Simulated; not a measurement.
**Run report: SiNH$_{7}$O, nudged elastic band**

SiNH$_{7}$O, computed with RKS CAM-B3LYP-D4/cc-pVDZ.

Figures and captions count atoms from 1; the log counts them from 0 in places.

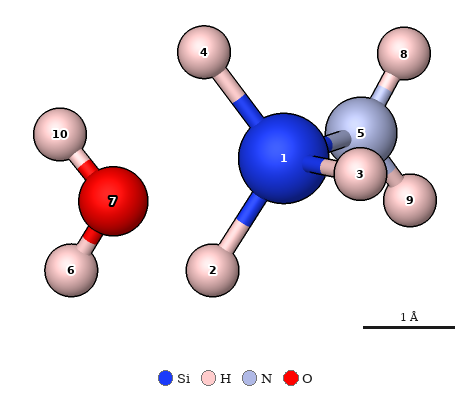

Fig. 1: The structure as given in the input (ball-and-stick view, seen at a tilt; atoms are numbered from 1 in the order of the input).

### Input file
```yaml
crystal:
  periodic: [false, false, false]
  atoms:
    - {symbol: Si, position_ang: [-0.230697, -0.185112, 0.395502]}
    - {symbol: H, position_ang: [1.115079, -0.725614, 0.072057]}
    - {symbol: H, position_ang: [-1.226075, -0.792933, -0.529879]}
    - {symbol: H, position_ang: [-0.274706, 1.292128, 0.244130]}
    - {symbol: N, position_ang: [-0.491297, -0.507773, 2.072999]}
    - {symbol: H, position_ang: [1.473300, 0.266361, -2.450870]}
    - {symbol: O, position_ang: [0.579761, 0.617667, -2.455626]}
    - {symbol: H, position_ang: [-1.278709, -0.082832, 2.536911]}
    - {symbol: H, position_ang: [-0.346665, -1.442703, 2.420548]}
    - {symbol: H, position_ang: [0.680108, 1.560714, -2.305773]}
basis:
  gaussian: {orbitals: cc-pVDZ}
hamiltonian: {xc: {name: CAM-B3LYP}, dispersion: d4}
neb:
  images: 4
  climbing: true
  max_iterations: 25
  initial_path: idpp
  f_tol: 0.02
  final_atoms:
    - {symbol: Si, position_ang: [-0.901289, 0.429855, -0.149359]}
    - {symbol: H, position_ang: [1.992045, -2.102599, -0.893743]}
    - {symbol: H, position_ang: [-1.572682, -0.724362, -0.785416]}
    - {symbol: H, position_ang: [-1.818579, 1.579690, 0.069730]}
    - {symbol: N, position_ang: [-0.345353, 0.014619, 1.407496]}
    - {symbol: H, position_ang: [1.700385, -1.449200, -1.110872]}
    - {symbol: O, position_ang: [0.260803, 0.818741, -1.256208]}
    - {symbol: H, position_ang: [-0.355736, 0.665222, 2.173085]}
    - {symbol: H, position_ang: [0.214873, -0.798230, 1.599424]}
    - {symbol: H, position_ang: [0.825633, 1.566165, -1.054134]}
```

Hardware: 2 threads of Arm Neoverse V2, 23 GiB of memory available, shared host.

Run as:
```bash
dft run in.yaml --threads 2 --pin off --events-out ev --progress --plain --max-ram 4352MiB
```

### Log
```
Functional definition: CAM-B3LYP
  name "CAM-B3LYP"
  cite "Yanai, Tew & Handy, Chem. Phys. Lett. 393, 51 (2004) doi:10.1016/j.cplett.2004.06.011"
  cite "Iikura, Tsuneda, Yanai & Hirao, J. Chem. Phys. 115, 3540 (2001) doi:10.1063/1.1383587"
  cite "Becke, Phys. Rev. A 38, 3098 (1988) doi:10.1103/PhysRevA.38.3098"
  cite "Lee, Yang & Parr, Phys. Rev. B 37, 785 (1988) doi:10.1103/PhysRevB.37.785"
  cite "Vosko, Wilk & Nusair, Can. J. Phys. 58, 1200 (1980) doi:10.1139/p80-159"
  parameter alpha = 0.19
  parameter beta = 0.46
  parameter omega = 0.33/bohr
  parameter ac = 0.81
  # Exact exchange under (alpha + beta erf(omega r))/r, Becke's under what is left of 1/r.
  exchange = (1 - alpha - beta)*b88_x + beta*b88_x_sr(omega) + alpha*exact_x + beta*exact_x_lr(omega)
  correlation = (1 - ac)*vwn5_c + ac*lyp_c
878 factors; integrals over basis functions are off by at most 4.0e-4 eV
298 factors; integrals over basis functions are off by at most 1.9e-6 eV
mean field evaluation 1: about -11520.7288 eV, gradient 6.1e1 eV
mean field evaluation 2: about -11518.4648 eV, gradient 7.0e1 eV
mean field evaluation 4: about -11527.5168 eV, gradient 5.3e-1 eV
mean field evaluation 8: about -11527.5331 eV, gradient 6.0e-2 eV
mean field -11527.53314354 eV, -423.6290293826 hartree, gradient 5.8e-5 eV, S^2 0.000000; 0 other end points of the search recorded, 0 dependent functions left out
the calculation of the forces begins
reference -11527.53326676 eV, -423.6290339107 hartree; 18, 18 occupied and 63, 63 virtual orbitals, 878 factors
879 factors; integrals over basis functions are off by at most 1.1e-3 eV
298 factors; integrals over basis functions are off by at most 4.3e-6 eV
mean field evaluation 16: about -11521.3846 eV, gradient 6.2e1 eV
mean field -11528.16839449 eV, -423.6523744242 hartree, gradient 8.8e-6 eV, S^2 0.000000; 0 other end points of the search recorded, 0 dependent functions left out
[... from here on the field's lines of each further geometry are left out, up to the last ...]
WARN: NEB end point (image 0): max|allowed force component| = 5.031e-1 eV/Å (the criterion of neb.relax_end_points is 1.000e-2). That is over neb.f_tol: it is no minimum, so the barrier can be far off. Relax it first
WARN: NEB end point (image 5): max|allowed force component| = 8.700e-1 eV/Å (the criterion of neb.relax_end_points is 1.000e-2). That is over neb.f_tol: it is no minimum, so the barrier can be far off. Relax it first
NEB iter   1: max|band force component| = 4.506e0 eV/Å  barrier→ = 5.8399 eV  barrier← = 6.4886 eV  Δτ_max = 0.2000 Å  (154 SCF iters)
NEB iter   2: max|band force component| = 3.500e0 eV/Å  barrier→ = 3.8936 eV  barrier← = 4.5422 eV  Δτ_max = 0.2000 Å  (121 SCF iters)
NEB iter   3: max|band force component| = 9.566e0 eV/Å  barrier→ = 2.2833 eV  barrier← = 2.9320 eV  Δτ_max = 0.1002 Å  (119 SCF iters)
NEB iter   4: max|band force component| = 1.562e0 eV/Å  barrier→ = 1.7722 eV  barrier← = 2.4209 eV  Δτ_max = 0.2000 Å  (110 SCF iters)
NEB iter   5: max|band force component| = 1.537e0 eV/Å  barrier→ = 1.1458 eV  barrier← = 1.7944 eV  Δτ_max = 0.2000 Å  (110 SCF iters)
NEB iter   6: max|band force component| = 1.513e0 eV/Å  barrier→ = 0.8402 eV  barrier← = 1.4888 eV  Δτ_max = 0.0977 Å  (107 SCF iters)
NEB iter   7: max|band force component| = 6.160e-1 eV/Å  barrier→ = 0.7124 eV  barrier← = 1.3611 eV  CI = image 2  Δτ_max = 0.2000 Å  (104 SCF iters)
NEB iter   8: max|band force component| = 1.056e0 eV/Å  barrier→ = 1.0711 eV  barrier← = 1.7198 eV  CI = image 2  Δτ_max = 0.2000 Å  (108 SCF iters)
NEB iter   9: max|band force component| = 1.826e0 eV/Å  barrier→ = 1.5116 eV  barrier← = 2.1602 eV  CI = image 2  Δτ_max = 0.0997 Å  (108 SCF iters)
NEB iter  10: max|band force component| = 1.094e0 eV/Å  barrier→ = 1.4870 eV  barrier← = 2.1356 eV  CI = image 2  Δτ_max = 0.1915 Å  (106 SCF iters)
NEB iter  11: max|band force component| = 5.323e-1 eV/Å  barrier→ = 1.4292 eV  barrier← = 2.0778 eV  CI = image 2  Δτ_max = 0.1022 Å  (105 SCF iters)
NEB iter  12: max|band force component| = 4.305e-1 eV/Å  barrier→ = 1.3997 eV  barrier← = 2.0483 eV  CI = image 2  Δτ_max = 0.0795 Å  (103 SCF iters)
NEB iter  13: max|band force component| = 1.495e-1 eV/Å  barrier→ = 1.3817 eV  barrier← = 2.0303 eV  CI = image 2  Δτ_max = 0.1887 Å  (103 SCF iters)
NEB iter  14: max|band force component| = 3.365e-1 eV/Å  barrier→ = 1.3690 eV  barrier← = 2.0177 eV  CI = image 2  Δτ_max = 0.0857 Å  (99 SCF iters)
NEB iter  15: max|band force component| = 2.664e-1 eV/Å  barrier→ = 1.3628 eV  barrier← = 2.0115 eV  CI = image 2  Δτ_max = 0.0761 Å  (98 SCF iters)
NEB iter  16: max|band force component| = 2.274e-1 eV/Å  barrier→ = 1.3650 eV  barrier← = 2.0136 eV  CI = image 2  Δτ_max = 0.0518 Å  (101 SCF iters)
NEB iter  17: max|band force component| = 9.525e-2 eV/Å  barrier→ = 1.3580 eV  barrier← = 2.0066 eV  CI = image 2  Δτ_max = 0.0960 Å  (98 SCF iters)
NEB iter  18: max|band force component| = 1.586e-1 eV/Å  barrier→ = 1.3568 eV  barrier← = 2.0054 eV  CI = image 2  Δτ_max = 0.0476 Å  (92 SCF iters)
NEB iter  19: max|band force component| = 7.281e-2 eV/Å  barrier→ = 1.3564 eV  barrier← = 2.0050 eV  CI = image 2  Δτ_max = 0.0959 Å  (89 SCF iters)
NEB iter  20: max|band force component| = 2.757e-1 eV/Å  barrier→ = 1.3562 eV  barrier← = 2.0049 eV  CI = image 2  Δτ_max = 0.0489 Å  (94 SCF iters)
NEB iter  21: max|band force component| = 2.929e-2 eV/Å  barrier→ = 1.3561 eV  barrier← = 2.0047 eV  CI = image 2  Δτ_max = 0.0101 Å  (93 SCF iters)
the calculation of the forces begins
reference -11528.14355442 eV, -423.6514615687 hartree; 18, 18 occupied and 63, 63 virtual orbitals, 879 factors
these checks for a lower state are left out or cut short: stability, starts, cluster_reference, orbital_swaps, neighbouring_geometries, increment
879 factors; integrals over basis functions are off by at most 1.2e-3 eV
298 factors; integrals over basis functions are off by at most 9.4e-7 eV
mean field -11526.16358256 eV, -423.5786989446 hartree, gradient 2.7e-6 eV, S^2 0.000000; 0 other end points of the search recorded, 0 dependent functions left out
the calculation of the forces begins
reference -11526.16370262 eV, -423.5787033567 hartree; 18, 18 occupied and 63, 63 virtual orbitals, 879 factors
NEB iter  22: max|band force component| = 1.533e-2 eV/Å  barrier→ = 1.3560 eV  barrier← = 2.0047 eV  CI = image 2  CI's point: of a kind that is not told: the force calls were inconclusive, a negative curvature could not be distinguished from the path's own, the only one lies far off the path, or fixed occupations may fill a level only in part  Δτ_max = 0.0000 Å  (903 SCF iters)
```

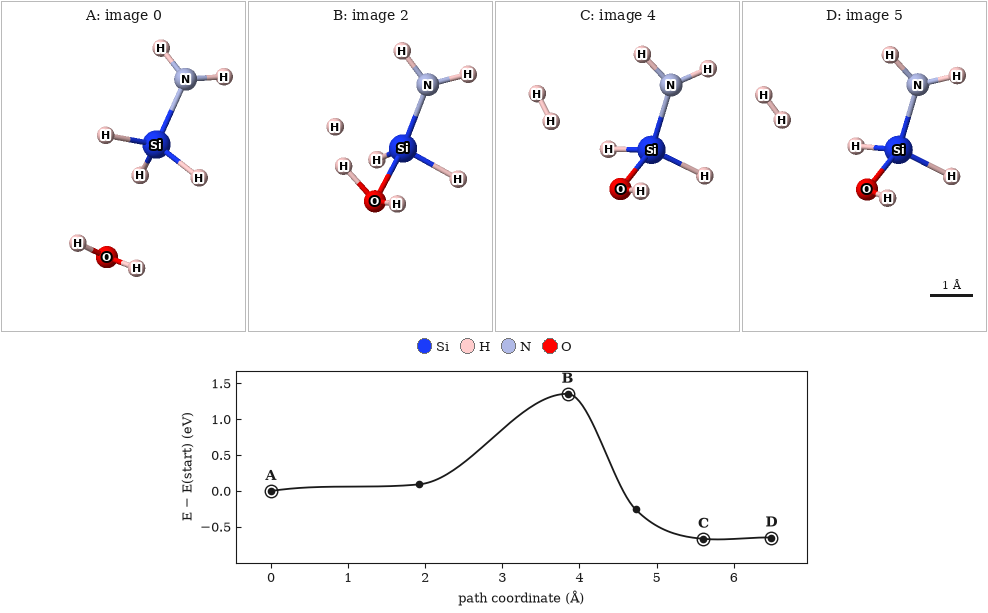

Fig. 2: Images of the last band (counted from 0; ball-and-stick, seen at a tilt) above the energy along the path; the line is a cubic interpolation that uses the forces. The highest image is number 2, 1.356 eV above the start and 2.005 eV above the end (the climbing image); the end lies 0.649 eV below the start. The path is 6.49 Å long. The band converged in 22 iterations. The end points carry forces over 0.1 eV/Å, so they aren't fully relaxed minima and the barriers are approximate.

```
Total energy: -11526.28061657 eV, -423.5829998654 hartree
Atom 0 at    -0.544610    -0.053791    -0.215585 Å, force    -0.001452     0.000189     0.005209 eV/Å
Atom 1 at     0.797381    -1.244286    -0.471120 Å, force     0.001771     0.001864    -0.004278 eV/Å
Atom 2 at    -1.463238    -0.965635    -0.954293 Å, force     0.003100    -0.001757     0.000456 eV/Å
Atom 3 at    -1.286844     1.265116    -0.206769 Å, force     0.001840     0.002833     0.000641 eV/Å
Atom 4 at    -0.160690    -0.137030     1.467247 Å, force    -0.005162     0.002458    -0.004950 eV/Å
Atom 5 at     1.171160    -0.342100    -1.082968 Å, force     0.001965    -0.001857     0.001036 eV/Å
Atom 6 at     0.746850     0.641610    -1.433465 Å, force    -0.003478    -0.003519    -0.002092 eV/Å
Atom 7 at    -0.738840     0.374074     2.127152 Å, force     0.000630     0.000920     0.002017 eV/Å
Atom 8 at     0.264019    -0.964475     1.871446 Å, force     0.001329    -0.000145    -0.002368 eV/Å
Atom 9 at     1.214909     1.426419    -1.101646 Å, force    -0.000542    -0.000987     0.004328 eV/Å
Dipole moment:     0.242315     0.243115     0.270281 e Å
```

### The last band as extended XYZ (Å, eV, eV/Å)
```
10
Properties=species:S:1:pos:R:3:forces:R:3 image=0 energy=-11527.63651
Si   -0.2307   -0.1851    0.3955    0.0363   0.0651  -0.4669
H     1.1151   -0.7256    0.0721    0.1246  -0.0368  -0.0274
H    -1.2261   -0.7929   -0.5299   -0.0919  -0.0554  -0.0936
H    -0.2747    1.2921    0.2441    0.0074   0.1316  -0.0107
N    -0.4913   -0.5078    2.0730    0.2164   0.1235   0.2888
H     1.4733    0.2664   -2.4509    0.3435  -0.0247   0.0384
O     0.5798    0.6177   -2.4556   -0.5031  -0.3018  -0.0629
H    -1.2787   -0.0828    2.5369   -0.2890   0.1173   0.1482
H    -0.3467   -1.4427    2.4205    0.0154  -0.3269   0.1105
H     0.6801    1.5607   -2.3058    0.1403   0.3082   0.0756
10
Properties=species:S:1:pos:R:3:forces:R:3 image=1 energy=-11527.54312
Si   -0.5793   -0.3321    0.1406   -0.0070  -0.0156   0.0234
H     0.6713   -0.9298   -0.4171   -0.0124   0.0224   0.0059
H    -1.7148   -1.1563   -0.3878   -0.0178  -0.0128   0.0423
H    -0.8179    1.0783   -0.2697    0.0422  -0.0098  -0.0091
N    -0.3133   -0.3028    1.8622   -0.0023  -0.0199   0.0368
H     1.4317    0.1246   -1.8459    0.0239   0.0389  -0.0601
O     1.1299    0.9356   -2.2768    0.0360   0.0179  -0.0666
H    -1.0012    0.1552    2.4523   -0.0388  -0.0103   0.0226
H     0.0064   -1.1589    2.3057   -0.0309  -0.0209   0.0370
H     1.1872    1.5861   -1.5635    0.0071   0.0101  -0.0320
10
Properties=species:S:1:pos:R:3:forces:R:3 image=2 energy=-11526.28050
Si   -0.5446   -0.0538   -0.2156   -0.0015   0.0002   0.0052
H     0.7974   -1.2443   -0.4711    0.0018   0.0019  -0.0043
H    -1.4632   -0.9656   -0.9543    0.0031  -0.0018   0.0005
H    -1.2868    1.2651   -0.2068    0.0018   0.0028   0.0006
N    -0.1607   -0.1370    1.4672   -0.0052   0.0025  -0.0050
H     1.1712   -0.3421   -1.0830    0.0020  -0.0019   0.0010
O     0.7469    0.6416   -1.4335   -0.0035  -0.0035  -0.0021
H    -0.7388    0.3741    2.1272    0.0006   0.0009   0.0020
H     0.2640   -0.9645    1.8714    0.0013  -0.0001  -0.0024
H     1.2149    1.4264   -1.1016   -0.0005  -0.0010   0.0043
10
Properties=species:S:1:pos:R:3:forces:R:3 image=3 energy=-11527.89158
Si   -0.6165    0.2470   -0.2830   -0.0960   0.3832  -0.0764
H     1.0686   -1.5330   -0.4817    0.3793  -0.3482  -0.0678
H    -1.3144   -0.8664   -0.9895    0.1850   0.0972   0.0010
H    -1.4983    1.4283   -0.1791   -0.3287   0.1769   0.1109
N    -0.1890   -0.0544    1.3746    0.0306   0.0810  -0.1138
H     1.2914   -0.9112   -0.8863    0.1244  -0.6940   0.2033
O     0.6288    0.7394   -1.3439   -0.2463   0.1778   0.1038
H    -0.7601    0.4179    2.0695    0.0498  -0.0002  -0.0368
H     0.1900   -0.9189    1.7481    0.0135   0.0362  -0.1873
H     1.1996    1.4513   -1.0289   -0.1117   0.0901   0.0631
10
Properties=species:S:1:pos:R:3:forces:R:3 image=4 energy=-11528.30322
Si   -0.7375    0.4282   -0.3084   -0.0187   0.0209   0.0010
H     1.4431   -2.0200   -0.4442    0.0531  -0.0552  -0.0051
H    -1.3787   -0.7129   -1.0172   -0.0097   0.0184  -0.0017
H    -1.6609    1.5987   -0.2222   -0.0259   0.0173   0.0057
N    -0.2598    0.1255    1.3283   -0.0043   0.0167  -0.0046
H     1.4768   -1.3363   -0.7865    0.0233  -0.0465   0.0027
O     0.5940    0.7558   -1.2872   -0.0112   0.0099   0.0068
H    -0.8365    0.4950    2.0767   -0.0023   0.0001   0.0053
H     0.1627   -0.7578    1.5964    0.0051   0.0136  -0.0226
H     1.1969    1.4236   -0.9357   -0.0095   0.0046   0.0123
10
Properties=species:S:1:pos:R:3:forces:R:3 image=5 energy=-11528.28516
Si   -0.7768    0.5344   -0.3610   -0.8700  -0.0101   0.0530
H     1.8044   -2.4111   -0.3448    0.1173  -0.5584   0.2513
H    -1.4620   -0.5636   -1.0770   -0.0650  -0.0835  -0.0778
H    -1.5407    1.8098   -0.3979   -0.0869   0.1308  -0.0019
N    -0.6268    0.1654    1.2963   -0.0879  -0.0644   0.1939
H     1.6639   -1.7425   -0.6487   -0.1176   0.6024  -0.2610
O     0.6357    0.6807   -1.2037    0.7487  -0.1878  -0.6363
H    -0.7018    0.8666    2.0119   -0.0064   0.2518   0.2654
H    -0.2448   -0.6986    1.6412    0.1490  -0.3032   0.1195
H     1.2491    1.3587   -0.9163    0.2188   0.2224   0.0941
```

### Key numbers

| quantity | value |
| --- | --- |
| outcome | converged |
| highest image above the start | 1.356 eV |
| highest image above the end | 2.005 eV |
| dipole moment (one image of the band) | 2.10 D |
| wall time | 3 min (CPU time 5.5 min) |
| peak memory | 0.42 GiB |
